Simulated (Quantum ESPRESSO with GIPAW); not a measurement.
# Why O(1) and O(2) differ in the NMR of CH₂O₃

CH₂O₃, orthorhombic, space group Cmcm (No. 63). GIPAW with PBEsol, as programmed for Quantum ESPRESSO, gave the shielding tensors, after the atoms had been relaxed in the given cell. The method adds up four parts: the currents of the core electrons, of the valence electrons as smooth waves, and two corrections for what these waves miss close to the nucleus, one diamagnetic and one paramagnetic.

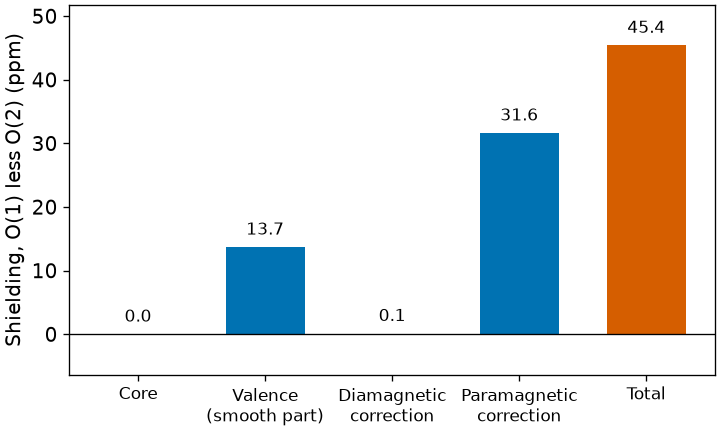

| site | neighbours | core | valence | diamagnetic corr. | paramagnetic corr. | shielding (ppm) |
| --- | --- | --- | --- | --- | --- | --- |
| O(2) | one C at 1.27 Å | 270.5 | 14.8 | 17.8 | −242.8 | 60.3 |
| O(1) | the oxygen of a hydroxyl group | 270.5 | 28.5 | 17.9 | −211.2 | 105.7 |

O(1) is shielded by 45.4 ppm more than O(2). Most of this, 31.6 ppm, comes from the paramagnetic correction. The core part is that of the free atom and so the same on both. The paramagnetic part depends on how easily the field mixes filled with empty states around the atom, which is where neighbours and bonds tell. Whether CH₂O₃ takes this structure at room conditions isn't tested here.

Unless a measurement is named, the values are calculated.

Measured cost of this study's runs, whether or not they are used above (PBEsol, H2CO3, 12 atoms, k-mesh 4×4×3, cutoff 55 Ry), all on 4 MPI ranks of Arm Neoverse N1, shared host:

| program | run | wall time |
| --- | --- | --- |
| Quantum ESPRESSO's pw.x | SCF | 99 s |
| Quantum ESPRESSO's gipaw.x | NMR shieldings | 7.4 min |

Each time is that of one step. Some steps read the files of earlier runs, which need not all be listed here.

[This study's Quantum ESPRESSO runs used a patched development version (8.0dev).]
